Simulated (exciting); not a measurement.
# Cr (Im-3m) in exciting: settings compared

The runs below take Cr through band structure, with revPBE, BLYP.

Everything below comes from runs of exciting sodium. Logs are shortened: lines on timing, memory, paths and dates and some standing lists are left out, and cuts for length are marked.

## 1. The crystal as given

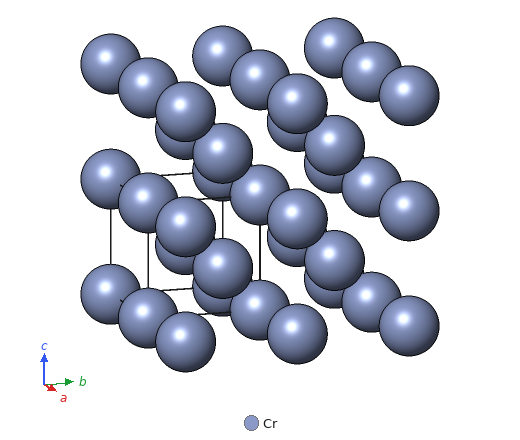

The structure, seen slightly off an axis (chromium light blue).

## 2. Band structure, revPBE, collinear spin, ferromagnetic start

Contents of input.xml:

```xml
<input>
  <title>Cr</title>
  <structure speciespath="./" tshift="false">
    <crystal scale="1">
      <basevect>-2.805203336453 2.805203336453 2.805203336453</basevect>
      <basevect>2.805203336453 -2.805203336453 2.805203336453</basevect>
      <basevect>2.805203336453 2.805203336453 -2.805203336453</basevect>
    </crystal>
    <species speciesfile="Cr.xml" rmt="2">
      <atom coord="0.000000000000 0.000000000000 0.000000000000" bfcmt="0 0 -8"/>
    </species>
  </structure>
  <groundstate do="fromscratch" ngridk="12 12 12" rgkmax="9" gmaxvr="14" lmaxapw="10" lmaxmat="10" lmaxvr="8" xctype="GGA_PBE_R" stype="Fermi Dirac" swidth="0.00183747" nempty="20" ValenceRelativity="iora*" epsengy="1e-05" epspot="1e-05" maxscl="90" outputlevel="normal">
    <spin reducebf="0.5"/>
  </groundstate>
  <properties>
    <bandstructure>
      <plot1d>
        <path steps="80">
          <point coord="0 0 0" label="G"/>
          <point coord="0.5 -0.5 0.5" label="H"/>
          <point coord="0 0 0.5" label="N"/>
          <point coord="0 0 0" label="G"/>
          <point coord="0.25 0.25 0.25" label="P"/>
          <point coord="0.5 -0.5 0.5" label="H" breakafter="true"/>
          <point coord="0.25 0.25 0.25" label="P"/>
          <point coord="0 0 0.5" label="N"/>
        </path>
      </plot1d>
    </bandstructure>
    <dos nwdos="300" winddos="-0.6 0.5" inttype="tetra" ngrdos="100" nsmdos="2"/>
  </properties>
</input>
```

Potentials or basis: all-electron LAPW+lo, shipped species files, valence relativity iora*.

Command:

```sh
$ OMP_NUM_THREADS=1 exciting_smp
```

INFO.OUT:

```text
================================================================================
EXCITING SODIUM started
[... 10 lines left out ...]

 Lattice vectors (cartesian) :
     -2.8052033365      2.8052033365      2.8052033365
      2.8052033365     -2.8052033365      2.8052033365
      2.8052033365      2.8052033365     -2.8052033365

 Reciprocal lattice vectors (cartesian) :
      0.0000000000      1.1199161974      1.1199161974
      1.1199161974      0.0000000000      1.1199161974
      1.1199161974      1.1199161974      0.0000000000

 Unit cell volume                           :      88.2984401673
 Brillouin zone volume                      :       2.8092253156

 Species :    1 (Cr)
     parameters loaded from                 :    Cr.xml
     name                                   :    chromium
     nuclear charge                         :     -24.00000000
     electronic charge                      :      24.00000000
     atomic mass                            :   94783.09195000
     muffin-tin radius                      :       2.00000000
     # of radial points in muffin-tin       :     350

     atomic positions (lattice) :
       1 :   0.00000000  0.00000000  0.00000000

     magnetic fields (cartesian) :
       1 :   0.00000000  0.00000000 -8.00000000

 Total number of atoms per unit cell        :       1

 Spin treatment                             :    spin-polarised
 Global magnetic field (cartesian) :        0.00000000   0.00000000   0.00000000
 collinear magnetisation in z-direction

 Number of Bravais lattice symmetries       :      48
 Number of crystal symmetries               :      48

 k-point grid                               :      12   12   12
 Total number of k-points                   :      72
 k-point set is reduced with crystal symmetries

 R^MT_min * |G+k|_max (rgkmax)              :       9.00000000
 Species with R^MT_min                      :       1 (Cr)
 Maximum |G+k| for APW functions            :       4.50000000
 Maximum |G| for potential and density      :      14.00000000

 G-vector grid sizes                        :      24    24    24
 Total number of G-vectors                  :    4093

 Maximum angular momentum used for
     APW functions                          :      10
     computing H and O matrix elements      :      10
     potential and density                  :       8
     inner part of muffin-tin               :       2

 Total nuclear charge                       :     -24.00000000
 Total electronic charge                    :      24.00000000
 Total core charge                          :      10.00000000
 Total valence charge                       :      14.00000000

 Number of empty states                     :      20
 Total number of valence states             :      56

 Maximum Hamiltonian size                   :     161
 Maximum number of plane-waves              :     148
 Total number of local-orbitals             :      13

 Exchange-correlation type                  :      21
     Revised PBE, Zhang-Yang, Phys. Rev. Lett. 80, 890 (1998)
     Generalised gradient approximation (GGA)

[... 20 lines left out ...]
+ SCF iteration number :    1                                                  +
++++++++++++++++++++++++++++++++++++++++++++++++++++++++++++++++++++++++++++++++
 Total energy                               :     -1040.83413528
 _______________________________________________________________
 Fermi energy                               :         0.46512911
 Kinetic energy                             :      1067.74867501
 Coulomb energy                             :     -2060.21316678
 Exchange energy                            :       -47.27777545
 Correlation energy                         :        -1.09186806
 No external B-field energy in total energy

 DOS at Fermi energy (states/Ha/cell)       :        24.07433030

 Electron charges :
     core                                   :        10.00000000
     core leakage                           :         0.00000000
     valence                                :        14.00000000
     interstitial                           :         2.69737997
     charge in muffin-tin spheres :
                  atom     1    Cr          :        21.30262003
     total charge in muffin-tins            :        21.30262003
     total charge                           :        24.00000000

 Moments :
     interstitial                           :        -0.01465259
     moment in muffin-tin spheres :
                  atom     1    Cr          :         0.36697630
     total moment in muffin-tins            :         0.36697630
     total moment                           :         0.35232371

++++++++++++++++++++++++++++++++++++++++++++++++++++++++++++++++++++++++++++++++
+ SCF iteration number :    2                                                  +
++++++++++++++++++++++++++++++++++++++++++++++++++++++++++++++++++++++++++++++++
 Total energy                               :     -1048.82396973
 _______________________________________________________________
 Fermi energy                               :         0.41308841
 Kinetic energy                             :      1064.13509351
 Coulomb energy                             :     -2064.21557548
 Exchange energy                            :       -47.65370027
 Correlation energy                         :        -1.08978749
 No external B-field energy in total energy

 DOS at Fermi energy (states/Ha/cell)       :        23.55122891

 Electron charges :
     core                                   :        10.00000000
     core leakage                           :         0.00000000
     valence                                :        14.00000000
     interstitial                           :         2.36810746
     charge in muffin-tin spheres :
                  atom     1    Cr          :        21.63189254
     total charge in muffin-tins            :        21.63189254
     total charge                           :        24.00000000

 Moments :
     interstitial                           :        -0.01268285
     moment in muffin-tin spheres :
                  atom     1    Cr          :         0.26070880
     total moment in muffin-tins            :         0.26070880
     total moment                           :         0.24802594

 RMS change in effective potential (target) :  0.586766E-01  ( 0.100000E-04)
 Absolute change in total energy   (target) :   7.98983      ( 0.100000E-04)
 Charge distance                   (target) :  0.323612E-01  ( 0.100000E-04)

++++++++++++++++++++++++++++++++++++++++++++++++++++++++++++++++++++++++++++++++
+ SCF iteration number :    3                                                  +
++++++++++++++++++++++++++++++++++++++++++++++++++++++++++++++++++++++++++++++++
 Total energy                               :     -1051.14773215
 _______________________________________________________________
 Fermi energy                               :         0.39792210
 Kinetic energy                             :      1062.98795211
 Coulomb energy                             :     -2065.27512765
 Exchange energy                            :       -47.77144461
 Correlation energy                         :        -1.08911200
 No external B-field energy in total energy
[... 363 lines left out ...]
 Moments :
     interstitial                           :        -0.00001222
     moment in muffin-tin spheres :
                  atom     1    Cr          :         0.00020009
     total moment in muffin-tins            :         0.00020009
     total moment                           :         0.00018786

 RMS change in effective potential (target) :  0.689714E-06  ( 0.100000E-04)
 Absolute change in total energy   (target) :  0.918514E-05  ( 0.100000E-04)
 Charge distance                   (target) :  0.447572E-07  ( 0.100000E-04)

++++++++++++++++++++++++++++++++++++++++++++++++++++++++++++++++++++++++++++++++
+ SCF iteration number :   14                                                  +
++++++++++++++++++++++++++++++++++++++++++++++++++++++++++++++++++++++++++++++++
 Total energy                               :     -1051.00544407
 _______________________________________________________________
 Fermi energy                               :         0.39185126
 Kinetic energy                             :      1062.84023654
 Coulomb energy                             :     -2064.98183548
 Exchange energy                            :       -47.77478357
 Correlation energy                         :        -1.08906156
 No external B-field energy in total energy

 DOS at Fermi energy (states/Ha/cell)       :        19.57808285

 Electron charges :
     core                                   :        10.00000000
     core leakage                           :         0.00000000
     valence                                :        14.00000000
     interstitial                           :         2.24138041
     charge in muffin-tin spheres :
                  atom     1    Cr          :        21.75861959
     total charge in muffin-tins            :        21.75861959
     total charge                           :        24.00000000

 Moments :
     interstitial                           :         0.00000108
     moment in muffin-tin spheres :
                  atom     1    Cr          :         0.00004247
     total moment in muffin-tins            :         0.00004247
     total moment                           :         0.00004355

 RMS change in effective potential (target) :  0.333834E-06  ( 0.100000E-04)
 Absolute change in total energy   (target) :  0.937262E-05  ( 0.100000E-04)
 Charge distance                   (target) :  0.467388E-07  ( 0.100000E-04)

++++++++++++++++++++++++++++++++++++++++++++++++++++++++++++++++++++++++++++++++
| Convergency criteria checked for the last 2 iterations                       +
| Convergence targets achieved. Performing final SCF iteration                 +
++++++++++++++++++++++++++++++++++++++++++++++++++++++++++++++++++++++++++++++++
 Total energy                               :     -1051.00544024
 _______________________________________________________________
 Fermi energy                               :         0.39185128
 Kinetic energy                             :      1062.84023838
 Coulomb energy                             :     -2064.98183369
 Exchange energy                            :       -47.77478337
 Correlation energy                         :        -1.08906157
 No external B-field energy in total energy

 DOS at Fermi energy (states/Ha/cell)       :        19.57810470

 Electron charges :
     core                                   :        10.00000000
     core leakage                           :         0.00000000
     valence                                :        14.00000000
     interstitial                           :         2.24138060
     charge in muffin-tin spheres :
                  atom     1    Cr          :        21.75861940
     total charge in muffin-tins            :        21.75861940
     total charge                           :        24.00000000

 Moments :
     interstitial                           :        -0.00000486
     moment in muffin-tin spheres :
                  atom     1    Cr          :         0.00006471
     total moment in muffin-tins            :         0.00006471
     total moment                           :         0.00005984

++++++++++++++++++++++++++++++++++++++++++++++++++++++++++++++++++++++++++++++++
[... 12 lines left out ...]
| EXCITING SODIUM stopped                                                      =
================================================================================
```

Wall time 96 s (1 thread of Arm Neoverse V1, shared host); peak memory 0.1 GiB.

Results:

| Quantity | Value |
| --- | --- |
| Free energy | -28599.3209 eV |
| Band gap on the k mesh | none (metal or under the smearing width) |
| Net moment | 0.00 μB per cell |
| All electrons inside the program's atomic spheres | Cr 21.76 (radii Cr 2.0 bohr) |

Levels at the corners of the path, in eV from the Fermi level:
Spin up:
```
point  band 5  band 6  band 7  band 8  band 9  band 10
    Γ   -7.39   -0.72   -0.72   -0.72    1.06     1.06
    H   -3.56   -3.56    2.12    2.12    2.12     9.59
    N   -3.82   -2.02    0.86    1.03    1.33     2.45
    Γ   -7.39   -0.72   -0.72   -0.72    1.06     1.06
    P   -2.00   -2.00   -2.00    1.38    1.38     9.22
    H   -3.56   -3.56    2.12    2.12    2.12     9.59
    P   -2.00   -2.00   -2.00    1.38    1.38     9.22
    N   -3.82   -2.02    0.86    1.03    1.33     2.45
```
Spin down:
| point | band 4 | band 5 | band 6 | band 7 | band 8 | band 9 | band 10 | band 11 |
| --- | --- | --- | --- | --- | --- | --- | --- | --- |
| Γ | -42.83 | -7.39 | -0.72 | -0.72 | -0.72 | 1.06 | 1.06 | 21.32 |
| H | -43.26 | -3.56 | -3.56 | 2.12 | 2.12 | 2.12 | 9.59 | 9.59 |
| N | -42.83 | -3.82 | -2.02 | 0.86 | 1.03 | 1.33 | 2.45 | 8.60 |
| Γ | -42.83 | -7.39 | -0.72 | -0.72 | -0.72 | 1.06 | 1.06 | 21.32 |
| P | -43.13 | -2.00 | -2.00 | -2.00 | 1.38 | 1.38 | 9.22 | 9.22 |
| H | -43.26 | -3.56 | -3.56 | 2.12 | 2.12 | 2.12 | 9.59 | 9.59 |
| P | -43.13 | -2.00 | -2.00 | -2.00 | 1.38 | 1.38 | 9.22 | 9.22 |
| N | -42.83 | -3.82 | -2.02 | 0.86 | 1.03 | 1.33 | 2.45 | 8.60 |

States per cell in windows of 1 eV (zero at the Fermi level; states under -8 eV left out):
| from (eV) | up | down |
| --- | --- | --- |
| -8.0 | 0.01 | 0.01 |
| -7.0 | 0.04 | 0.04 |
| -6.0 | 0.07 | 0.07 |
| -5.0 | 0.13 | 0.13 |
| -4.0 | 0.51 | 0.50 |
| -3.0 | 0.66 | 0.66 |
| -2.0 | 1.15 | 1.15 |
| -1.0 | 0.47 | 0.47 |
| 0.0 | 0.94 | 0.94 |
| 1.0 | 1.17 | 1.17 |
| 2.0 | 0.28 | 0.28 |
| 3.0 | 0.16 | 0.16 |
| 4.0 | 0.14 | 0.14 |
| 5.0 | 0.11 | 0.11 |
| 6.0 | 0.08 | 0.08 |
| 7.0 | 0.04 | 0.04 |

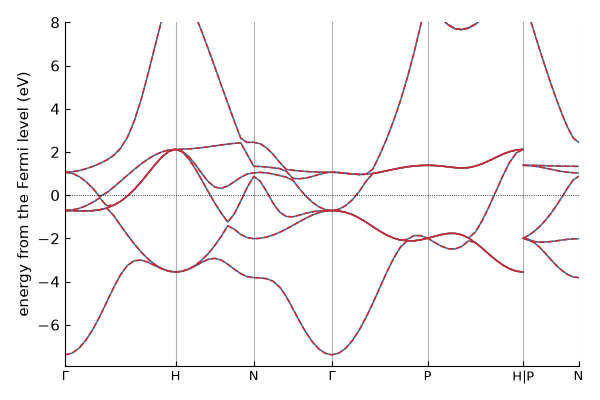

Bands along the path; spin up solid blue, spin down dashed red. Deeper bands lie below the picture.

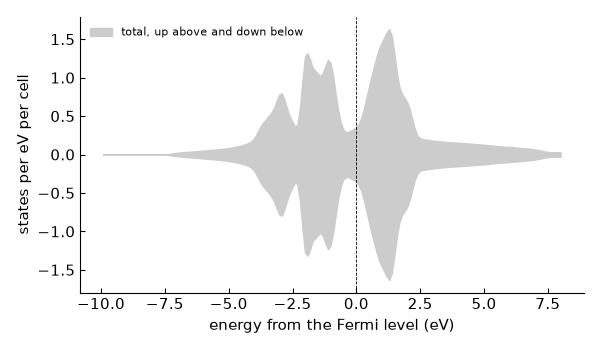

Density of states, up to where the computed bands end.

Caveat: the starting moments collapsed, and a magnetic state may lie lower; the log's total energy holds no entropy term; the free energy is that total less TS from the occupations.

## 3. Band structure, BLYP, collinear spin, ferromagnetic start

Changes to input.xml since step 2:

```diff
@@ -12,3 +12,4 @@
   </structure>
-  <groundstate do="fromscratch" ngridk="12 12 12" rgkmax="9" gmaxvr="14" lmaxapw="10" lmaxmat="10" lmaxvr="8" xctype="GGA_PBE_R" stype="Fermi Dirac" swidth="0.00183747" nempty="20" ValenceRelativity="iora*" epsengy="1e-05" epspot="1e-05" maxscl="90" outputlevel="normal">
+  <groundstate do="fromscratch" ngridk="12 12 12" rgkmax="9" gmaxvr="14" lmaxapw="10" lmaxmat="10" lmaxvr="8" stype="Fermi Dirac" swidth="0.00183747" nempty="20" ValenceRelativity="iora*" epsengy="1e-05" epspot="1e-05" maxscl="90" outputlevel="normal">
+    <libxc exchange="XC_GGA_X_B88" correlation="XC_GGA_C_LYP"/>
     <spin reducebf="0.5"/>
@@ -30,3 +31,2 @@
     </bandstructure>
-    <dos nwdos="300" winddos="-0.6 0.5" inttype="tetra" ngrdos="100" nsmdos="2"/>
   </properties>
```

Potentials or basis: all-electron LAPW+lo, shipped species files, valence relativity iora*.

Command:

```sh
$ OMP_NUM_THREADS=1 exciting_smp
```

Run time: 95 s. Hardware: 1 thread of Arm Neoverse V1, shared host; peak memory 0.11 GiB.

It converged, with:

- Free energy: -28602.9979 eV
- Band gap on the k mesh: none (metal or under the smearing width)
- Net moment: 0.00 μB per cell
- All electrons inside the program's atomic spheres: Cr 21.81 (radii Cr 2.0 bohr)

Levels at the corners of the path, in eV from the Fermi level:
Spin up:
```tsv
point	band 3	band 4	band 5	band 6	band 7	band 8	band 9	band 10	band 11	band 12
Γ	-42.71	-42.71	-7.24	-0.80	-0.80	-0.80	1.03	1.03	21.56	21.56
H	-43.15	-43.15	-3.53	-3.53	2.05	2.05	2.05	9.69	9.69	9.69
N	-42.91	-42.71	-3.80	-2.08	0.98	1.09	1.29	2.37	8.62	16.44
Γ	-42.71	-42.71	-7.24	-0.80	-0.80	-0.80	1.03	1.03	21.56	21.56
P	-43.02	-43.02	-1.99	-1.99	-1.99	1.34	1.34	9.38	9.38	9.38
H	-43.15	-43.15	-3.53	-3.53	2.05	2.05	2.05	9.69	9.69	9.69
P	-43.02	-43.02	-1.99	-1.99	-1.99	1.34	1.34	9.38	9.38	9.38
N	-42.91	-42.71	-3.80	-2.08	0.98	1.09	1.29	2.37	8.62	16.44
```
Spin down:
| point | band 4 | band 5 | band 6 | band 7 | band 8 | band 9 | band 10 | band 11 |
| --- | --- | --- | --- | --- | --- | --- | --- | --- |
| Γ | -42.71 | -7.24 | -0.80 | -0.80 | -0.80 | 1.03 | 1.03 | 21.56 |
| H | -43.15 | -3.53 | -3.53 | 2.05 | 2.05 | 2.05 | 9.69 | 9.69 |
| N | -42.71 | -3.80 | -2.08 | 0.98 | 1.09 | 1.29 | 2.37 | 8.62 |
| Γ | -42.71 | -7.24 | -0.80 | -0.80 | -0.80 | 1.03 | 1.03 | 21.56 |
| P | -43.02 | -1.99 | -1.99 | -1.99 | 1.34 | 1.34 | 9.38 | 9.38 |
| H | -43.15 | -3.53 | -3.53 | 2.05 | 2.05 | 2.05 | 9.69 | 9.69 |
| P | -43.02 | -1.99 | -1.99 | -1.99 | 1.34 | 1.34 | 9.38 | 9.38 |
| N | -42.71 | -3.80 | -2.08 | 0.98 | 1.09 | 1.29 | 2.37 | 8.62 |

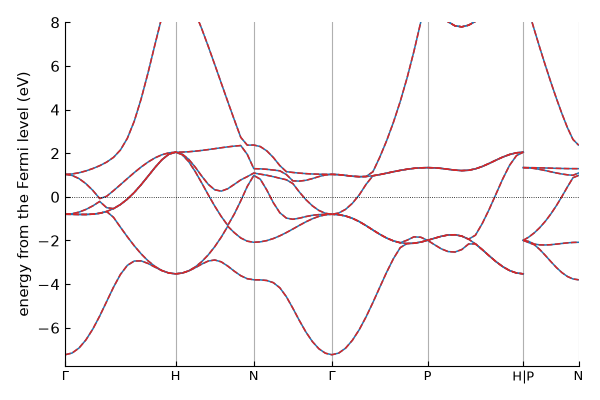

Bands along the path; spin up solid blue, spin down dashed red. Deeper bands lie below the picture.

Caveat: the starting moments collapsed, and a magnetic state may lie lower; the log's total energy holds no entropy term; the free energy is that total less TS from the occupations.

## 4. The reference run

An earlier run on the cell as given: functional PBE; potentials or basis all-electron LAPW+lo, shipped species files, valence relativity iora*; rgkmax 9; k mesh 12 × 12 × 12; occupations fermi-dirac, width 0.05 eV; collinear spin, ferromagnetic start.

- Band gap on the k mesh: none (metal or under the smearing width)
- Net moment: 0.00 μB per cell
- All electrons inside the program's atomic spheres: Cr 21.76 (radii Cr 2.0 bohr)
